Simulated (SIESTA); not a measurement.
# Energy of CrN along an even scaling of the cell

System: CrN (P-6m2, 2 atoms in the cell).
Method: Kohn-Sham DFT of a periodic cell, LDA, PseudoDojo 0.4 standard, converted to PSML, spin-polarised (SIESTA 5.4.2).

The 6 runs differ only in the geometry, by an even scaling of the cell at fixed fractional positions. The structure derives from a Materials Project entry.

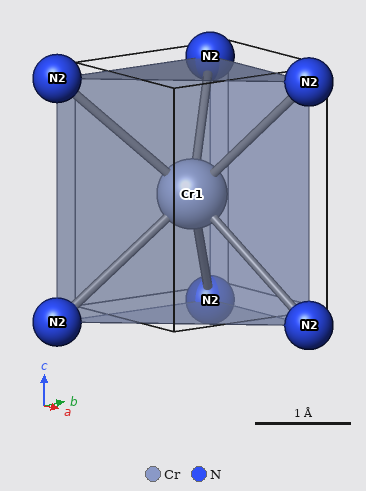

Figure 1. The structure of run 4 (polyhedral view of the cell of the calculation, seen slightly off an axis; polyhedra are completed across the faces of the cell; atoms are numbered from 1 in the order of the input). An atom can appear more than once, as a periodic image.

**Input of run 4**
```
SystemName                      CrN
SystemLabel                     CrN
NumberOfSpecies                 2
NumberOfAtoms                   2
%block ChemicalSpeciesLabel
  1  24 Cr
  2   7 N
%endblock ChemicalSpeciesLabel

LatticeConstant                 1.0 Ang
%block LatticeVectors
     2.6717856673     0.0000000000     0.0000000000
    -1.3358928337     2.3138342614     0.0000000000
     0.0000000000     0.0000000000     2.5789430800
%endblock LatticeVectors
AtomicCoordinatesFormat         Fractional
%block AtomicCoordinatesAndAtomicSpecies
     0.6666666667     0.3333333333     0.5000000000  1  Cr
     0.3333333333     0.6666666667     0.0000000000  2  N
%endblock AtomicCoordinatesAndAtomicSpecies

%block kgrid.MonkhorstPack
    8   0   0  0.0
    0   8   0  0.0
    0   0   8  0.0
%endblock kgrid.MonkhorstPack
XC.Functional                   LDA
XC.Authors                      PW92
PAO.BasisSize                   DZP
PAO.EnergyShift                 0.003 Ry
Mesh.Cutoff                     800 Ry
Spin                            polarized
%block DM.InitSpin
    1   3.000
    2   0.000
%endblock DM.InitSpin
OccupationFunction              FD
ElectronicTemperature           0.05 eV
MaxSCFIterations                200
SCF.MustConverge                false
SCF.Mixer.Method                Pulay
SCF.Mixer.Weight                0.1
SCF.Mixer.History               10
SCF.DM.Tolerance                5.0e-05
SCF.H.Tolerance                 1.0e-03 eV
WriteForces                     true
Charge.Mulliken                 end
%block PAO.Basis
  Cr 5
  n=3 0 2
    2.896 0.000
  n=4 0 2
    8.582 0.000
  n=3 1 2
    3.280 0.000
  n=4 1 1
    8.582
  n=3 2 2
    6.330 0.000
%endblock PAO.Basis
```

Command:
```bash
siesta < CrN.fdf > CrN.out 2>&1
```

Lattice vectors (Å) and fractional positions of run 4:
```
   2.671786    0.000000    0.000000
  -1.335893    2.313834    0.000000
   0.000000    0.000000    2.578943
Cr  0.666667  0.333333  0.500000
N   0.333333  0.666667  0.000000
```

Run 5 differs from it as follows:
```diff
-     2.6717856673     0.0000000000     0.0000000000
-    -1.3358928337     2.3138342614     0.0000000000
-     0.0000000000     0.0000000000     2.5789430800
+     2.6894801278     0.0000000000     0.0000000000
+    -1.3447400639     2.3291581137     0.0000000000
+     0.0000000000     0.0000000000     2.5960226710
```

**Results, with one run withheld**

| run | volume per atom (Å³) | free energy per atom, from the lowest run given (meV) | pressure (GPa) |
| --- | --- | --- | --- |
| 1 | 7.493 | 8.73 | 13.66 |
| 2 | 7.653 | 0.00 | 4.04 |
| 3 | 7.812 | 0.43 | −4.74 |
| 4 | 7.972 | 9.10 | −12.57 |
| 5 | 8.131 | ? | ? |
| 6 | 8.290 | 47.98 | −26.06 |

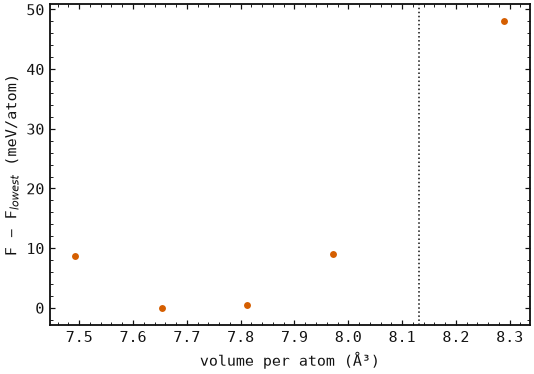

Figure 2. Free energy per atom of the runs given; the dotted line marks run 5.

Fit the runs given and predict run 5.

A cubic polynomial in V^(−2/3) (the Birch–Murnaghan form), fitted to the 5 runs given, misses them by at most 0.01 meV per atom. With x = V^(−2/3) − 0.25347 Å⁻², it reads F = 1.2243 − 1716.7 x + 3.5148e+05 x² − 1.251e+05 x³ (meV per atom). At run 5 it gives 25.18 meV per atom, and the run itself gives 25.16. The slope of the fit gives a pressure −dF/dV of −19.70 GPa there, and the run prints −19.66 GPa. The fit has its minimum at 7.724 Å³ per atom, where V d²F/dV² gives 423 GPa. Cell shape and fractional positions are held, so this is the stiffness under even scaling; the relaxed bulk modulus wasn't computed.

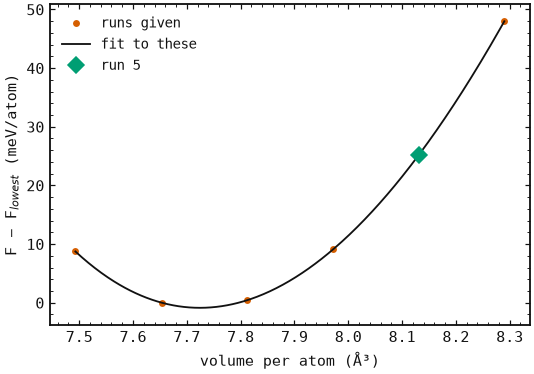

Figure 3. The fit and the withheld run.

**Some lines of the output (run 5)**
```
[...]
outcell: Cell volume (Ang**3)        :     16.2621
stepf: Fermi-Dirac step function
siesta: Etot    =     -2685.970225
siesta: FreeEng =     -2685.980363
        iscf     Eharris(eV)        E_KS(eV)     FreeEng(eV)     dDmax    Ef(eV) dHmax(eV)
siesta: E_KS(eV) =            -2703.2557
siesta: E_KS - E_eggbox =     -2703.2557
siesta: Etot    =     -2703.255675
siesta: FreeEng =     -2703.266808
siesta:         Fermi =      -4.866252
siesta: Cell volume =         16.262069 Ang**3
    Orbital volume contribution        =           1.827168 eV
```

Notes: Points of doubt noted for this run: mulliken charges of long orbitals. With a small basis of atomic orbitals these values can differ much from converged plane-wave results.

Cost: 5 of the runs behind this (LDA single point; inputs of 2 atoms) took 3.8 to 4.4 min of wall time each (median 4 min), on one thread of Arm Neoverse V1. Launch command of the longest: `siesta CrN.fdf > CrN.out 2>&1`. The hosts were shared, so the times are rough.
